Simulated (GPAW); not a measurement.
# What local fields do to RbBr

RbBr in the cubic space group Fm3̄m, with a = 6.854 Å. The response was computed with PBE in GPAW, in the random-phase approximation with local fields, on a mesh of 9 × 9 × 9 k-points, with Lorentzian lines of 0.30 eV full width, widened afterwards by a Gaussian of 0.42 eV to dampen the ripples of the k-mesh.

The dashed curve comes from the same bands and matrix elements, but takes the inner field as uniform.

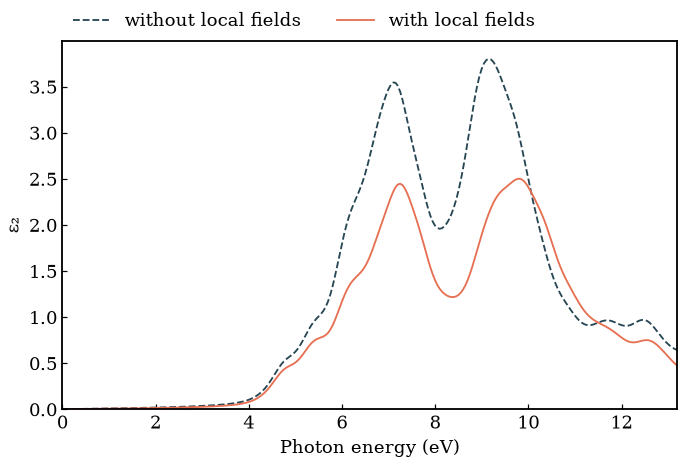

Local fields take the electrons' dielectric constant ε∞ from 2.81 to 2.35, a change of −16.3 %. Over the range shown they shrink the area under ε₂ by 26 %.

Small bumps, above all near the onset, can be left over from the k-mesh. The attraction between electron and hole is left out; with a gap this wide it binds excitons that shape the first part of a measured spectrum. Since PBE tends to underestimate gaps, a measured spectrum probably starts at higher energy, and what the run absorbs below the true gap is an error of the functional.

Measured cost of this study's runs, whether or not they are used above (GPAW, PBE, RbBr, 2 atoms, cutoff 500 eV), all on 1 thread of Arm Neoverse V1, shared host:

| run | k-mesh | local-field cutoff | wall time |
| --- | --- | --- | --- |
| SCF | 6×6×6 | – | 6 s |
| states at fixed density | 9×9×9 | – | 71 s |
| dielectric function | 9×9×9 | 50 eV | 10 s |

Each time is that of one step. Some steps read the files of earlier runs, which need not all be listed here.
